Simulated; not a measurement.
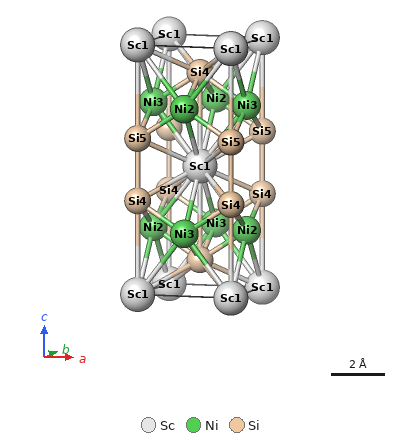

Fig. 1: The structure (ball-and-stick view of the cell 2 times as large as that of the calculation, set on its symmetry axes, seen slightly off an axis; atoms are numbered from 1 in the order of the input).

**Single-point calculation of ScNi2Si2**

ScNi2Si2 (5 atoms in the cell), computed with DFT, PBEsol, PAW, plane waves, scalar-relativistic.

The structure derives from an entry of the Crystallography Open Database. It belongs to a series of runs on one base structure; here: two moments 60 degrees apart. Figures and captions count atoms from 1; the log counts them from 0 in places.

**What the program printed**
```
Warning: crystal.symmetry: narrowed to the stabiliser of the k-point mesh — unitary ops 16 → 4, anti-unitary 16 → 4; excluded 24 operations that carry a point of the 4×4×5 mesh (shift [0, 0, 0]) off the mesh (the run samples exactly the mesh kpoints.mp_grid names, as under crystal.symmetry.detect: false, and its converged state has the mesh's symmetry, not the crystal's; ε∞, the Born charges and the force constants of a linear response (`dielectric:` by the response, `phonons.method: dfpt`) are averaged over those of the crystal's operations that the state keeps within a tolerance, where `mesh_tensors`, `unaveraged_element` or `gamma_mean_max_change_ev_ang2` stands beside them; a row that `dielectric.field_direction` solves alone is averaged likewise, with nothing beside; a Γ-centred mesh of equal divisions is mapped onto itself by every operation and keeps the whole group, as does a half-shifted one under kpoints.further_shifts: images)
basis.fft_grid_basis auto: the FFT boxes are laid along the combinations [[1, 0, 1], [0, 1, 1], [0, 0, 1]] of the cell's own vectors, 3.720, 3.720 and 5.430 Å long. The dense box has 25×25×40 points. Along the cell's own vectors, as sized, it would have 40×40×40, 2.56 times as many. [...]
Engine: dft, x86_64-unknown-linux-gnu
Pseudopotentials: kind: paw
Pseudopotential: Sc, paw, valence charge 11, recommended cutoff 420 eV (normal), Sc.paw
Pseudopotential: Ni, paw, valence charge 18, recommended cutoff 420 eV (normal), Ni.paw
Pseudopotential: Si, paw, valence charge 4, recommended cutoff 420 eV (normal), Si.paw
Functional definition: PBEsol
  exchange = pbesol_x
  correlation = pbesol_c
Crystal: 5 atoms, lattice volume = 65.732 Å³
Basis set: ecut = 420 eV, 1283 PW (Γ), FFT grids on a1+a3, a2+a3, a3, exchange–correlation on 50×50×80 points (8 copies of the dense FFT grid, shifted against one another)
Bands: 66, of which v1, the nominal top of the filled ones, is band 55 counted from 1 (54 counted from 0)
Symmetry: 4 space group operations + 4 with time reversal
Moments: of one size on atoms that these operations exchange, one fixing the others by the rotation that the starting moments gave each, and all in one plane where the starting moments lie in one or along one axis (crystal.symmetry.detect: false holds none)
k-points: 27 of 80
Non-local potential: Sc, projectors of the file, l = 0: 3, l = 1: 2, l = 2: 3, l = 3: 1
Non-local potential: Ni, projectors of the file, l = 0: 3, l = 1: 2, l = 2: 3, l = 3: 1
Non-local potential: Si, projectors of the file, l = 0: 2, l = 1: 2, l = 2: 2
PAW form: soft (Blöchl's): semilocal exchange-correlation on the pseudo side does not see the compensation charge
PAW frozen core: Sc, regenerated for the run's functional, and the local potential with it (the file was generated under x = pbe(κ = 0.804, μ = 0.2195149727645171), c = pbe(β = 0.06672455060314922))
PAW frozen core: Ni, regenerated for the run's functional, and the local potential with it (the file was generated under x = pbe(κ = 0.804, μ = 0.2195149727645171), c = pbe(β = 0.06672455060314922))
PAW frozen core: Si, regenerated for the run's functional, and the local potential with it (the file was generated under x = pbe(κ = 0.804, μ = 0.2195149727645171), c = pbe(β = 0.06672455060314922))
PAW one-centre angular grid: Sc, 590 points (default); XC on 64 Gauss nodes
PAW one-centre angular grid: Ni, 590 points (default); XC on 64 Gauss nodes
PAW one-centre angular grid: Si, 110 points (default); XC on 64 Gauss nodes
Initial density: superposition of atomic densities (chi_scale 0.1, normalization cell, long waves kept (reshape's long-wave potential 0.00 eV rms))
Starting moments: Σ|m| = 4 μB on 2 of 5 sites
Initial wavefunctions: pseudopotential atomic-orbital guess
Functional: x = pbesol(κ = 0.804, μ = 0.12345679012345678), c = pbesol(β = 0.046)
SCF iter   1: F=—  HF=-14967.856279 eV  |F-HF|=—  |Δ(HF+E_count)|=         —  Δρ=1.44e-1  dr2=2.10e0  dr2_m=5.29e0  ethr=3.10e-3  |M|=1.23e0 ∫|m|=1.60e0 μB  |m|>n=0.0e0 m-floor=0.0e0 τ_xc=3.1e-3 mc-row=0.0e0  β_m=0.30  ⟨swp⟩=5.7  Hψ=6480  notcnv=0  defer=6
preconditioner: auto → Kerker (q_TF=auto, 2.648 Å⁻¹)  [metal: Δε(μ)=0.040 eV  Ē_g=10.147 eV  σ=0.100 eV  W_gap=0.10  n_scr=24 (ndim 8)  ℏωp=27.9 eV  f_vac=0.000  D(μ)=2.22/eV (n_scr^D=14)]
spin=Noncollinear: Kerker preconditioning applied to the charge; magnetization (m_x, m_y, m_z) channels mix plain (no charge-response kernel on spin).
SCF iter   2: F=—  HF=-14968.031072 eV  |F-HF|=—  |Δ(HF+E_count)|=   1.75e-1  Δρ=1.37e-1  dr2=1.78e0  dr2_m=4.59e0  ethr=3.10e-3  |M|=9.03e-1 ∫|m|=1.13e0 μB  |m|>n=0.0e0 m-floor=0.0e0 τ_xc=2.6e-3 mc-row=0.0e0  β_m=0.30  ⟨swp⟩=2.2  Hψ=2997  notcnv=0  defer=22
SCF iter   3: F=—  HF=-14968.205342 eV  |F-HF|=—  |Δ(HF+E_count)|=   1.74e-1  Δρ=1.00e-1  dr2=4.81e-1  dr2_m=2.51e0  ethr=3.10e-3  |M|=8.64e-1 ∫|m|=1.07e0 μB  |m|>n=0.0e0 m-floor=0.0e0 τ_xc=2.0e-3 mc-row=0.0e0  β_m=0.30  ⟨swp⟩=2.3  Hψ=2123  notcnv=0  defer=22
SCF iter   4: F=—  HF=-14968.316711 eV  |F-HF|=—  |Δ(HF+E_count)|=   1.11e-1  Δρ=7.70e-2  dr2=1.02e-1  dr2_m=1.48e0  ethr=8.74e-4  |M|=7.92e-1 ∫|m|=9.80e-1 μB  |m|>n=0.0e0 m-floor=0.0e0 τ_xc=1.6e-3 mc-row=0.0e0  β_m=0.30  ⟨swp⟩=3.0  Hψ=3315  notcnv=0  defer=32
SCF iter   5: F=—  HF=-14968.408581 eV  |F-HF|=—  |Δ(HF+E_count)|=   9.19e-2  Δρ=6.82e-2  dr2=1.98e-1  dr2_m=1.13e0  ethr=1.85e-4  |M|=6.34e-1 ∫|m|=7.86e-1 μB  |m|>n=0.0e0 m-floor=0.0e0 τ_xc=1.4e-3 mc-row=0.0e0  β_m=0.30  ⟨swp⟩=2.8  Hψ=3269  notcnv=0  defer=32
SCF iter   6: F=—  HF=-14968.453069 eV  |F-HF|=—  |Δ(HF+E_count)|=   4.45e-2  Δρ=5.29e-2  dr2=3.56e-3  dr2_m=6.83e-1  ethr=1.85e-4  |M|=5.77e-1 ∫|m|=7.11e-1 μB  |m|>n=0.0e0 m-floor=0.0e0 τ_xc=1.0e-3 mc-row=0.0e0  β_m=0.30  ⟨swp⟩=2.1  Hψ=2795  notcnv=0  defer=33
SCF iter   7: F=—  HF=-14968.494511 eV  |F-HF|=—  |Δ(HF+E_count)|=   4.14e-2  Δρ=4.36e-2  dr2=2.00e-3  dr2_m=4.59e-1  ethr=6.47e-6  |M|=5.02e-1 ∫|m|=6.17e-1 μB  |m|>n=0.0e0 m-floor=0.0e0 τ_xc=7.8e-4 mc-row=0.0e0  β_m=0.30  ⟨swp⟩=2.0  Hψ=2623  notcnv=0  defer=32
SCF iter   8: F=—  HF=-14968.522398 eV  |F-HF|=—  |Δ(HF+E_count)|=   2.79e-2  Δρ=3.54e-2  dr2=4.15e-3  dr2_m=3.01e-1  ethr=3.63e-6  |M|=4.47e-1 ∫|m|=5.45e-1 μB  |m|>n=0.0e0 m-floor=0.0e0 τ_xc=5.8e-4 mc-row=0.0e0  β_m=0.30  ⟨swp⟩=2.0  Hψ=3284  notcnv=0  defer=32
SCF iter   9: F=—  HF=-14968.540227 eV  |F-HF|=—  |Δ(HF+E_count)|=   1.78e-2  Δρ=3.02e-2  dr2=3.60e-4  dr2_m=2.16e-1  ethr=3.63e-6  |M|=3.82e-1 ∫|m|=4.67e-1 μB  |m|>n=0.0e0 m-floor=0.0e0 τ_xc=4.4e-4 mc-row=0.0e0  β_m=0.30  ⟨swp⟩=2.0  Hψ=2525  notcnv=0  defer=32
Mixer restart at iter 9: flushing history
spin-set hold released at iteration 9 (site moments contracting): the magnetisation degrees of freedom join the quasi-Newton model from the next iteration; the mixer history was flushed
SCF iter  10: F=—  HF=-14968.553053 eV  |F-HF|=—  |Δ(HF+E_count)|=   1.28e-2  Δρ=2.53e-2  dr2=8.98e-5  dr2_m=1.50e-1  ethr=6.54e-7  |M|=3.32e-1 ∫|m|=4.05e-1 μB  |m|>n=0.0e0 m-floor=0.0e0 τ_xc=3.3e-4 mc-row=0.0e0  β_m=0.44  ⟨swp⟩=2.0  Hψ=3423  notcnv=0  defer=31
SCF iter  11: F=—  HF=-14968.581650 eV  |F-HF|=—  |Δ(HF+E_count)|=   2.86e-2  Δρ=9.73e-3  dr2=1.59e-2  dr2_m=2.14e-2  ethr=1.63e-7  |M|=1.43e-1 ∫|m|=1.74e-1 μB  |m|>n=0.0e0 m-floor=0.0e0 τ_xc=6.5e-5 mc-row=0.0e0  β_m=0.47  ⟨swp⟩=3.1  Hψ=4406  notcnv=0  defer=29
SCF iter  12: F=—  HF=-14968.584601 eV  |F-HF|=—  |Δ(HF+E_count)|=   2.95e-3  Δρ=1.78e-3  dr2=1.34e-3  dr2_m=7.09e-4  ethr=1.63e-7  |M|=4.68e-2 ∫|m|=5.85e-2 μB  |m|>n=0.0e0 m-floor=0.0e0 τ_xc=4.1e-5 mc-row=0.0e0  β_m=0.63  ⟨swp⟩=3.1  Hψ=4308  notcnv=0  defer=30
SCF iter  13: F=—  HF=-14968.584921 eV  |F-HF|=—  |Δ(HF+E_count)|=   3.20e-4  Δρ=1.05e-3  dr2=5.38e-5  dr2_m=2.46e-4  ethr=1.63e-7  |M|=2.74e-2 ∫|m|=3.38e-2 μB  |m|>n=0.0e0 m-floor=0.0e0 τ_xc=2.5e-5 mc-row=0.0e0  β_m=0.67  ⟨swp⟩=2.0  Hψ=3378  notcnv=0  defer=30
SCF iter  14: F=—  HF=-14968.585127 eV  |F-HF|=—  |Δ(HF+E_count)|=   2.06e-4  Δρ=3.47e-4  dr2=4.55e-5  dr2_m=3.11e-5  ethr=9.79e-8  |M|=7.31e-3 ∫|m|=9.41e-3 μB  |m|>n=0.0e0 m-floor=0.0e0 τ_xc=4.0e-6 mc-row=0.0e0  β_m=0.83  ⟨swp⟩=2.0  Hψ=2950  notcnv=0  defer=30
SCF iter  15: F=—  HF=-14968.585169 eV  |F-HF|=—  |Δ(HF+E_count)|=   4.20e-5  Δρ=8.27e-5  dr2=2.16e-6  dr2_m=1.94e-6  ethr=8.27e-8  |M|=1.78e-3 ∫|m|=2.09e-3 μB  |m|>n=0.0e0 m-floor=0.0e0 τ_xc=2.5e-7 mc-row=0.0e0  β_m=0.65  ⟨swp⟩=2.0  Hψ=2553  notcnv=0  defer=30
SCF iter  16: F=—  HF=-14968.585171 eV  |F-HF|=—  |Δ(HF+E_count)|=   1.71e-6  Δρ=3.02e-5  dr2=3.94e-7  dr2_m=9.48e-8  ethr=3.92e-9  |M|=5.73e-4 ∫|m|=6.14e-4 μB  |m|>n=0.0e0 m-floor=0.0e0 τ_xc=2.0e-8 mc-row=0.0e0  β_m=0.83  ⟨swp⟩=2.0  Hψ=2508  notcnv=0  defer=30
SCF iter  17: F=—  HF=-14968.585171 eV  |F-HF|=—  |Δ(HF+E_count)|=   1.29e-7  Δρ=1.59e-5  dr2=1.24e-7  dr2_m=1.83e-9  ethr=7.17e-10  |M|=5.13e-5 ∫|m|=5.90e-5 μB  |m|>n=0.0e0 m-floor=0.0e0 τ_xc=3.2e-10 mc-row=0.0e0  β_m=0.83  ⟨swp⟩=2.3  Hψ=2473  notcnv=0  defer=30
iter 18 did not close the SCF: its close was put off for a magnetic moment that had not settled (scf_convergence_deferred on its scf_iter line)
SCF iter  18: F=-14968.585171 eV  HF=-14968.585171 eV  |F-HF|=3.46e-11  |Δ(HF+E_count)|=   1.03e-8  Δρ=8.11e-7  dr2=2.85e-10  dr2_m=6.88e-11  ethr=1.82e-10  |M|=1.96e-7 ∫|m|=1.06e-5 μB  |m|>n=0.0e0 m-floor=0.0e0 τ_xc=5.2e-13 mc-row=0.0e0  β_m=0.91  ⟨swp⟩=3.3  Hψ=4969  notcnv=0
SCF iter  19: F=-14968.585171 eV  HF=-14968.585171 eV  |F-HF|=1.00e-9  |Δ(HF+E_count)|=  2.84e-10  Δρ=1.47e-6  dr2=1.07e-9  dr2_m=8.68e-12  ethr=1.00e-12  |M|=1.98e-6 ∫|m|=5.30e-6 μB  |m|>n=0.0e0 m-floor=0.0e0 τ_xc=7.2e-14 mc-row=0.0e0  ⟨swp⟩=1.0  Hψ=4392  notcnv=0
WARN: the starting moments were not kept: the SCF closed with an absolute magnetisation of 5.2e-6 μB, where they sum to 4 μB in size (2 sites). That is at most 0.1 of that sum. Measured as dr2_m measures the in/out step, that magnetisation stands 6.0e-12 eV from none, at or under the dr2_threshold of 1.0e-7 eV: it is no larger than a step whose dr2_m would equal this threshold. The system may hold no moment; this SCF shows only that its start led to no more than that. To try another start: raise the starting moments (crystal.atoms[].spin, magnetization.per_species, magnetization.initial_magnetization, or on a non-collinear deck that types none of these the spinor_matrix: blocks that start its atoms; where the total moment is fixed, keep their sum and leave initial_magnetization as it is; typed ones take the place of any that the run laid by itself, positive ones on a crystal's lanthanoids without a Hubbard term where scf.initial_density.shell_occupations: [] is typed) or, if the notice of its spin-set hold's release reads "site moments contracting" or "site moments show no strong build", lengthen the hold (scf.mixing.spin_hold: { on: { confirm: 4 } }). Each may lead to a state that holds a moment. A second SCF, from the converged charge density, with the starting moments and any scf.initial_density.shell_occupations laid on it anew, would have followed, and was not run: the deck does not ask for one (magnetization.retry_lost_moments is false, the default). To let it run, set magnetization.retry_lost_moments: true and run the deck again, where that key's refused combinations let it; where memory then withholds it, that run's warning says so.
SCF 1 converged in 19 iterations: F = -14968.585171 eV  dr2 = 1.07e-9
  greatest PAW one-centre occupation: 1.001 electrons in one spin orbital (limit 2), on the Ni atom at site 2 (counted from 0), in its partial waves of l = 1
```

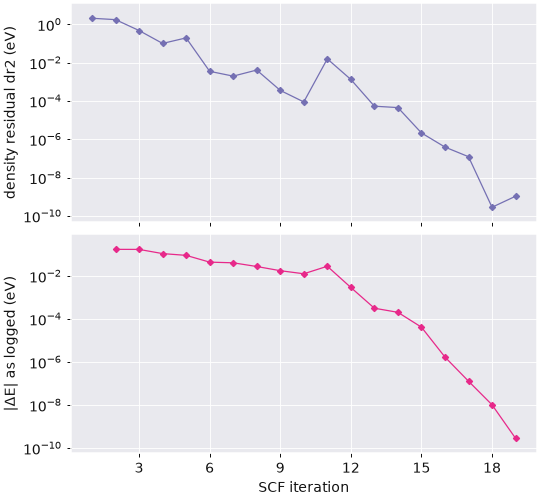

Fig. 2: Convergence of the self-consistent field: density residual dr2 and size of the energy change against the SCF iteration. The residual falls unevenly and jumps up by a factor of two or more 3 times on the way down.

```
SCF converged after 19 iterations
Magnetization: |M| = 0.0000 μB,  M = (-0.0000, -0.0000, -0.0000) μB
Absolute magnetization: 0.0000 μB (∫|m|, with the PAW one-centre terms)
  site 0: m = (-0.0000, -0.0000, -0.0000) μB, |m| = 0.0000 μB  (R = 1.19 Å)
  site 1: m = (-0.0000, -0.0000, -0.0000) μB, |m| = 0.0000 μB  (R = 0.91 Å)
  site 2: m = (-0.0000, -0.0000, -0.0000) μB, |m| = 0.0000 μB  (R = 0.91 Å)
  site 3: m = (-0.0000, +0.0000, -0.0000) μB, |m| = 0.0000 μB  (R = 0.91 Å)
  site 4: m = (-0.0000, +0.0000, -0.0000) μB, |m| = 0.0000 μB  (R = 0.91 Å)
Free energy (F): -14968.585171 eV
Harris-Foulkes:  -14968.585171 eV  (|F-HF|=1.00e-9)
Internal energy: -14968.472703 eV  (E = F + TS)
E sigma→0 (E₀):  -14968.528937 eV
Entropy (-TS):   -0.112468 eV (-22.494 meV/atom)
Fermi energy:    14.154082 eV
--- Per-component energies (eV) ---
  E_band       = -779.217281
  E_kinetic    = 924.385458
  E_local      = -10235.530939  (includes V_loc(G=0)·N_el)
  E_nonlocal   = 1405.522365
  E_hartree    = 4372.993240
  E_xc         = -390.257309
  E_vxc        = -452.158722  (∫ρ·V_xc dr)
  E_paw        = -5119.459002  (= ΣΔE_a)
  E_vpaw       = -1167.426945  (= ΣTr[D̂ρ^β])
  E_aug_tail   = 0.000885  (compensation charges beyond the density's cutoff)
  E_ewald      = -5926.714124
  E_core_change = 0.586724  (= ΣΔE_core)
  E_smearing   = -0.112468  (= −TS)
  E_closure    = 0.000000  (closes the sum)
  Σ components = -14968.585171   (vs F -14968.585171, Δ=0.00e0)
--- Forces (eV/Å), atoms counted from 1 ---
  atom   1  Sc    -0.00000000     0.00000000     0.00000000
  atom   2  Ni    -0.00484506     0.00484506     0.00000000
  atom   3  Ni     0.00484506    -0.00484506     0.00000000
  atom   4  Si     0.00913327     0.00913327     1.14686343
  atom   5  Si    -0.00913327    -0.00913327    -1.14686343
  max |Σ_I F_I| component: 0.00e0 eV/Å
--- Stress (GPa, compression-positive) ---
        7.531609       0.099211      -0.046375
        0.099211       7.531609      -0.046375
       -0.046375      -0.046375       3.453986
  P = ⅓ Tr σ = 6.1724 GPa (61.724 kbar)
```

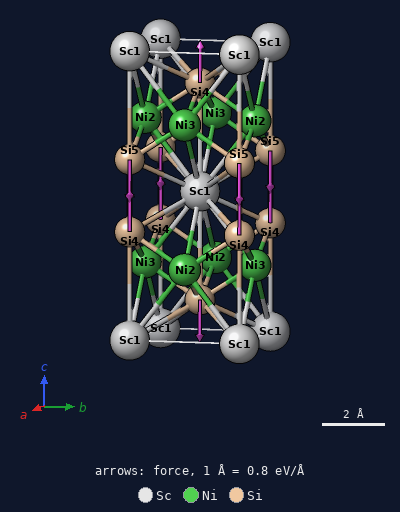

Fig. 3: Forces on the atoms as pink arrows (ball-and-stick view of the cell 2 times as large as that of the calculation, set on its symmetry axes, seen slightly off an axis; atoms are numbered from 1 in the order of the input); the smallest are left out. The largest act on Si4, Si5 (1.15 eV/Å). The geometry is not a stationary point of this energy.

The run was set up as follows.

**Input**
```yaml
crystal:
  lattice:
    - [-1.86, 1.86, 4.75]
    - [1.86, -1.86, 4.75]
    - [1.86, 1.86, -4.75]
  atoms:
    - { symbol: Sc, position: [0.0, 0.0, 0.0] }
    - { symbol: Ni, position: [0.75, 0.25, 0.5], spin: 2.0, spin_axis: [0.0, 0.0, 2.0] }
    - { symbol: Ni, position: [0.25, 0.75, 0.5], spin: 2.0, spin_axis: [1.732, 0.0, 1.0] }
    - { symbol: Si, position: [0.375, 0.375, 0.0] }
    - { symbol: Si, position: [0.625, 0.625, 0.0] }
hamiltonian:
  xc: pbesol
  pseudopotentials: { kind: paw }
  noncollinear_xc: multicollinear
basis:
  ecutwfc: 420
kpoints:
  mp_grid: { grid: [4, 4, 5] }
scf:
  occupations: { method: fermi_dirac, width: 0.1 }
  lower_state_search: "off"
  max_iter: 150
output:
  forces: true
  stress: true
magnetization:
  noncollinear: true
```

Run as:
```bash
dft run input.yaml --threads 4 --pin off --max-ram 9216MiB --backend cpu --events-out ev --progress --plain --runs-dir out
```

**Results in brief**

```json
{"quantity": "outcome", "value": "converged"}
{"quantity": "space group (tolerance 0.01 Å)", "value": "I4/mmm (139)"}
{"quantity": "electrons treated", "value": "55"}
{"quantity": "free energy", "value": "−14968.5852 eV"}
{"quantity": "Fermi energy", "value": "14.154 eV"}
{"quantity": "net moment of the cell", "value": "0.00 μB"}
{"quantity": "integrated absolute moment", "value": "0.00 μB"}
{"quantity": "pressure", "value": "6.17 GPa"}
{"quantity": "largest force (length of the vector)", "value": "1.147 eV/Å"}
{"quantity": "hardware", "value": "4 threads of Intel Xeon (Granite Rapids), 64 GiB of memory available, shared host"}
{"quantity": "wall time", "value": "7.8 s (CPU time 29 s)"}
{"quantity": "peak memory", "value": "0.69 GiB"}
```

**Remarks**

The program warns: some starting moments were not kept; the k-point mesh lowers the symmetry that the run can use.
